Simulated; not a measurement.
Single-point calculation of Al3Ni2

- system: Al3Ni2 (P-3m1, 5 atoms in the cell)
- method: DFT, RPBE, plane waves, PAW, no spin polarisation

The structure derives from a Materials Project entry. Figures and captions count atoms from 1; the log counts them from 0 in places.

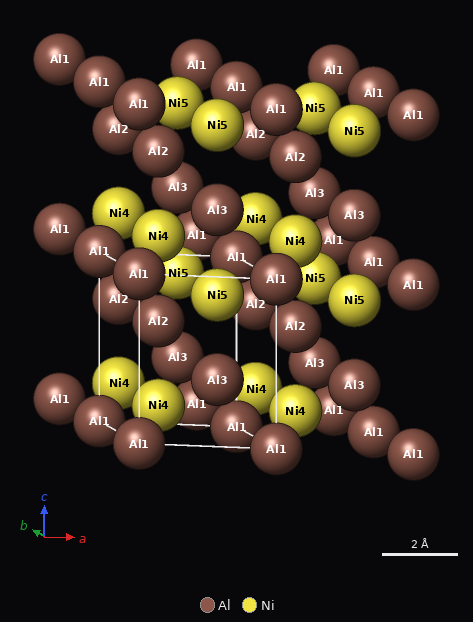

Fig. 1: The input geometry (spheres-only view of the cell of the calculation, repeated 2 × 2 × 2, seen slightly off an axis; atoms are numbered from 1 in the order of the input).

## Summary

```tsv
quantity	value
outcome	converged
space group (tolerance 0.01 Å)	P-3m1 (164)
electrons treated	45
free energy	−13312.4335 eV
Fermi energy	13.871 eV
gap on the k-point mesh	none (metallic)
pressure	39.56 GPa
largest force (length of the vector)	0.150 eV/Å
hardware	1 thread of Arm Neoverse V2, 24 GiB of memory available, shared host
wall time	11 s
peak memory	0.42 GiB
```

## Notes

Settings chosen away from the usual ones: hamiltonian.xc set to rpbe (from pbesol); basis.ecutwfc removed. The run has no spin polarisation, so a magnetic state may lie lower. The cell is under a pressure of 40 GPa at this level, so it is not at its equilibrium volume.

## Input
```yaml
crystal:
  lattice:
    - [3.7986607024, 0.0, 0.0]
    - [-1.8993303512, 3.2897366687, 0.0]
    - [0.0, 0.0, 4.6345048974]
  atoms:
    - { symbol: Al, position: [0.0, 0.0, 0.0] }
    - { symbol: Al, position: [0.3333333333, 0.6666666667, 0.6452089868] }
    - { symbol: Al, position: [0.6666666667, 0.3333333333, 0.3547910132] }
    - { symbol: Ni, position: [0.3333333333, 0.6666666667, 0.1474356575] }
    - { symbol: Ni, position: [0.6666666667, 0.3333333333, 0.8525643425] }
kpoints:
  mp_grid: { grid: [12, 12, 8] }
hamiltonian:
  xc: rpbe
scf:
  occupations: { method: gaussian, width: 0.1 }
output:
  forces: true
  eigenvalues: true
  stress: true
```

Launched with:
```bash
dft run input.yaml --threads 1 --pin off --max-ram 2560MiB --backend cpu --events-out ev --progress --plain --runs-dir out
```

## What the program printed
```
Engine: dft, aarch64-unknown-linux-gnu
Pseudopotentials: kind: paw
Pseudopotential: Al, paw, valence charge 3, recommended cutoff 420 eV (normal), Al.paw
Pseudopotential: Ni, paw, valence charge 18, recommended cutoff 420 eV (normal), Ni.paw
Functional definition: RPBE
  parameter kappa = 0.804
  parameter beta = 0.06672455060314922
  exchange = rpbe_x(kappa = kappa, mu = beta*pi^2/3)
  correlation = pbe_c(beta = beta)
Crystal: 5 atoms, lattice volume = 57.916 Å³
Basis set: ecut = 420 eV, 1143 PW (Γ), exchange–correlation on 54×54×64 points (8 copies of the dense FFT grid, shifted against one another)
Bands: 28, of which v1, the nominal top of the filled ones, is band 23 counted from 1 (22 counted from 0)
Symmetry: 12 space group operations
Space group: P-3m1 (ITA 164), of the structure as read, at distance tolerance 3.9e-5 Å
k-points: 131 of 1152
Non-local potential: Al, projectors of the file, l = 0: 2, l = 1: 2, l = 2: 1
Non-local potential: Ni, projectors of the file, l = 0: 3, l = 1: 2, l = 2: 3, l = 3: 1
PAW form: soft (Blöchl's): semilocal exchange-correlation on the pseudo side does not see the compensation charge
PAW frozen core: Al, regenerated for the run's functional, and the local potential with it (the file was generated under x = pbe(κ = 0.804, μ = 0.2195149727645171), c = pbe(β = 0.06672455060314922))
PAW frozen core: Ni, regenerated for the run's functional, and the local potential with it (the file was generated under x = pbe(κ = 0.804, μ = 0.2195149727645171), c = pbe(β = 0.06672455060314922))
PAW one-centre angular grid: Al, 110 points (default); XC on 64 Gauss nodes
PAW one-centre angular grid: Ni, 590 points (default); XC on 64 Gauss nodes
Initial density: superposition of atomic densities (neutral atoms: chi_scale 0, normalization atom), corrected by the library's trained network
Initial wavefunctions: pseudopotential atomic-orbital guess
Functional: x = rpbe, c = pbe(β = 0.06672455060314922)
SCF iter   1: F=—  HF=-13312.435029 eV  |F-HF|=—  |Δ(HF+E_count)|=         —  Δρ=3.03e-3  dr2=4.73e-3  ethr=1.77e-3  ⟨swp⟩=6.5  Hψ=17113  notcnv=0
preconditioner: auto → Kerker (q_TF=auto, 2.616 Å⁻¹)  [metal: Δε(μ)=0.028 eV  Ē_g=7.686 eV  σ=0.100 eV  W_gap=0.16  n_scr=20 (ndim 8)  ℏωp=26.3 eV  f_vac=0.000  D(μ)=1.14/eV (n_scr^D=2)]
SCF iter   2: F=—  HF=-13312.433924 eV  |F-HF|=—  |Δ(HF+E_count)|=   1.10e-3  Δρ=2.23e-3  dr2=2.72e-3  ethr=1.05e-5  ⟨swp⟩=2.0  Hψ=6487  notcnv=0
SCF iter   3: F=—  HF=-13312.433678 eV  |F-HF|=—  |Δ(HF+E_count)|=   2.46e-4  Δρ=1.96e-3  dr2=1.26e-3  ethr=6.05e-6  ⟨swp⟩=2.0  Hψ=5186  notcnv=0
SCF iter   4: F=—  HF=-13312.433539 eV  |F-HF|=—  |Δ(HF+E_count)|=   1.38e-4  Δρ=6.13e-4  dr2=1.27e-4  ethr=2.80e-6  ⟨swp⟩=2.0  Hψ=4878  notcnv=0
SCF iter   5: F=—  HF=-13312.433532 eV  |F-HF|=—  |Δ(HF+E_count)|=   7.70e-6  Δρ=1.42e-4  dr2=9.11e-6  ethr=2.83e-7  ⟨swp⟩=2.3  Hψ=4873  notcnv=0
SCF iter   6: F=—  HF=-13312.433524 eV  |F-HF|=—  |Δ(HF+E_count)|=   7.43e-6  Δρ=7.17e-5  dr2=2.35e-6  ethr=2.02e-8  ⟨swp⟩=2.4  Hψ=5318  notcnv=0
SCF iter   7: F=—  HF=-13312.433524 eV  |F-HF|=—  |Δ(HF+E_count)|=   1.76e-8  Δρ=2.36e-5  dr2=2.76e-7  ethr=5.22e-9  ⟨swp⟩=1.0  Hψ=3520  notcnv=0
SCF iter   8: F=-13312.433524 eV  HF=-13312.433524 eV  |F-HF|=1.52e-9  |Δ(HF+E_count)|=   7.92e-9  Δρ=2.87e-6  dr2=8.32e-9  ethr=2.22e-10  ⟨swp⟩=7.5  Hψ=16399  notcnv=0
SCF 1 converged in 8 iterations: F = -13312.433524 eV  dr2 = 8.32e-9
  greatest PAW one-centre occupation: 1.000 electrons in one spin orbital (limit 2), on the Ni atom at site 4 (counted from 0), in its partial waves of l = 1
```

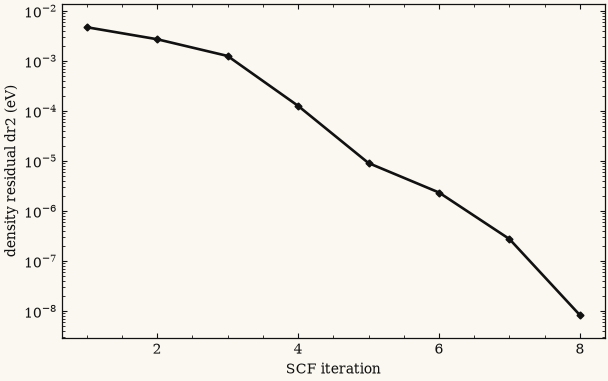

Fig. 2: Convergence of the self-consistent field: density residual dr2 against the SCF iteration. The residual falls at every step.

```
SCF converged after 8 iterations
Free energy (F): -13312.433524 eV
Harris-Foulkes:  -13312.433524 eV  (|F-HF|=1.52e-9)
Internal energy: -13312.427796 eV  (E = F + TS)
E sigma→0 (E₀):  -13312.430660 eV
Entropy (-TS):   -0.005728 eV (-1.146 meV/atom)
Fermi energy:    13.870642 eV
--- Per-component energies (eV) ---
  E_band       = -669.174795
  E_kinetic    = 659.589511
  E_local      = -9842.018542  (includes V_loc(G=0)·N_el)
  E_nonlocal   = 1296.830233
  E_hartree    = 4297.105232
  E_xc         = -300.062743
  E_vxc        = -319.611933  (∫ρ·V_xc dr)
  E_paw        = -4679.805889  (= ΣΔE_a)
  E_vpaw       = -1058.176240  (= ΣTr[D̂ρ^β])
  E_aug_tail   = 0.001099  (compensation charges beyond the density's cutoff)
  E_ewald      = -4743.926222
  E_core_change = -0.140475  (= ΣΔE_core)
  E_smearing   = -0.005728  (= −TS)
  E_closure    = 0.000000  (closes the sum)
  Σ components = -13312.433524   (vs F -13312.433524, Δ=0.00e0)
--- Forces (eV/Å), atoms counted from 1 ---
  atom   1  Al     0.00000000     0.00000000     0.00000000
  atom   2  Al     0.00000000     0.00000000    -0.11370741
  atom   3  Al     0.00000000    -0.00000000     0.11370741
  atom   4  Ni     0.00000000    -0.00000000     0.14984753
  atom   5  Ni     0.00000000     0.00000000    -0.14984753
  max |Σ_I F_I| component: 2.78e-17 eV/Å
--- Stress (GPa, compression-positive) ---
       39.478639      -0.000000       0.000000
        0.000000      39.478639      -0.000000
        0.000000      -0.000000      39.715427
  P = ⅓ Tr σ = 39.5576 GPa (395.576 kbar)
--- Band table (eV; the first three rows and the last of 131) ---
  k-point 0: bands = ["-90.0191", "-90.0088", "-50.3838", "-50.3576", "-50.3544", "-50.3544", "-50.3176", "-50.3176", "2.2543", "7.9550", "8.5012", "9.6082", "9.6082", "10.2068", "10.2068", "11.3209", "11.3209", "11.8037", "11.8476", "11.8476", "12.3207", "15.2648", "15.2648", "17.4043", "17.4043", "19.1450", "19.8918", "21.7000"]
  k-point 1: bands = ["-90.0191", "-90.0088", "-50.3838", "-50.3577", "-50.3544", "-50.3544", "-50.3176", "-50.3176", "2.3612", "7.1583", "8.9939", "9.5924", "9.5924", "10.1909", "10.1909", "11.3533", "11.3533", "11.6245", "11.8590", "11.8590", "12.9969", "15.3751", "15.3751", "17.4323", "17.4323", "19.1732", "19.8820", "20.7248"]
  k-point 2: bands = ["-90.0191", "-90.0088", "-50.3838", "-50.3579", "-50.3544", "-50.3544", "-50.3176", "-50.3176", "2.6761", "6.0621", "9.3662", "9.5567", "9.5567", "10.1508", "10.1508", "11.4488", "11.4488", "11.5200", "11.8661", "11.8661", "14.3744", "15.7033", "15.7033", "17.4899", "17.4899", "19.2299", "19.6028", "19.6028"]
  k-point 130: bands = ["-90.0140", "-90.0140", "-50.3810", "-50.3810", "-50.3605", "-50.3264", "-50.3264", "-50.3124", "7.5163", "7.7124", "7.7124", "8.0965", "8.0965", "8.6644", "10.6670", "10.6670", "10.7015", "11.4956", "11.7089", "11.7089", "11.9198", "12.2500", "12.2500", "13.7069", "20.2953", "21.2743", "21.2743", "22.4421"]
```

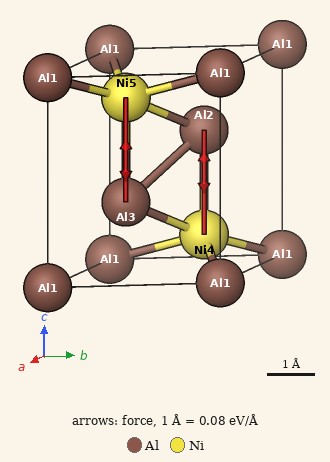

Fig. 3: Forces on the atoms as red arrows (ball-and-stick view of the cell of the calculation, seen slightly off an axis; atoms are numbered from 1 in the order of the input). The largest act on Ni4, Ni5 (0.15 eV/Å); Al2, Al3 (0.11 eV/Å). The geometry is not a stationary point of this energy.
